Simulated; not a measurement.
# Constant-energy maps of monolayer BiTeBr

A single sheet of BiTeBr, cut from the crystal (space group P3m1), with relaxed atoms (a = 4.147 Å in the plane). Each panel shows, at one energy, how strongly the states near the upper side of the sheet fill the zone, whose edge is drawn. Taken from an LDA calculation by the program (a plane-wave cutoff of 420 eV and 6 × 6 × 1 k-points). Energies count from the highest filled state on the mesh of k-points. The layer is polar: the vacuum levels on its two sides differ by 0.7 eV, and that field shifts the states of one face against those of the other.

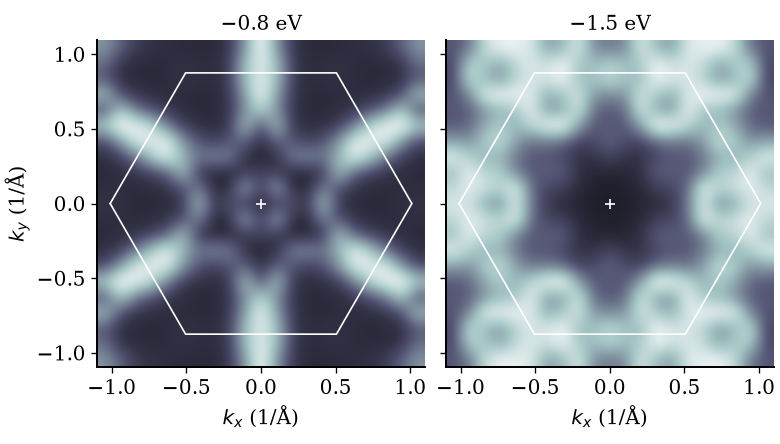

The weight is largest 0.7 1/Å from Γ for −0.8 eV and 0.6 1/Å from Γ for −1.5 eV.

The maps come from a grid 0.10 1/Å apart, with levels 200 meV wide and colours smoothed between the points, so contours are blurred, and faint weight can be the tail of states at nearby energies. Bright means much weight, and each panel has its own colour scale. Spin–orbit coupling is left out. It splits the 6p states of Bi by over 1 eV, so the real states there look different.

Wall times of the underlying runs (LDA, BiTeBr, 3 atoms, k-mesh 6×6×1, cutoff 420 eV), all on 2 threads of Intel Xeon Platinum 8259CL at 2.50GHz (Skylake/Cascade Lake), shared host:

| run | wall time |
| --- | --- |
| SCF, states at listed k-points, fields at the nuclei and DOS | 18 s |
| SCF and states at listed k-points | 33 s |
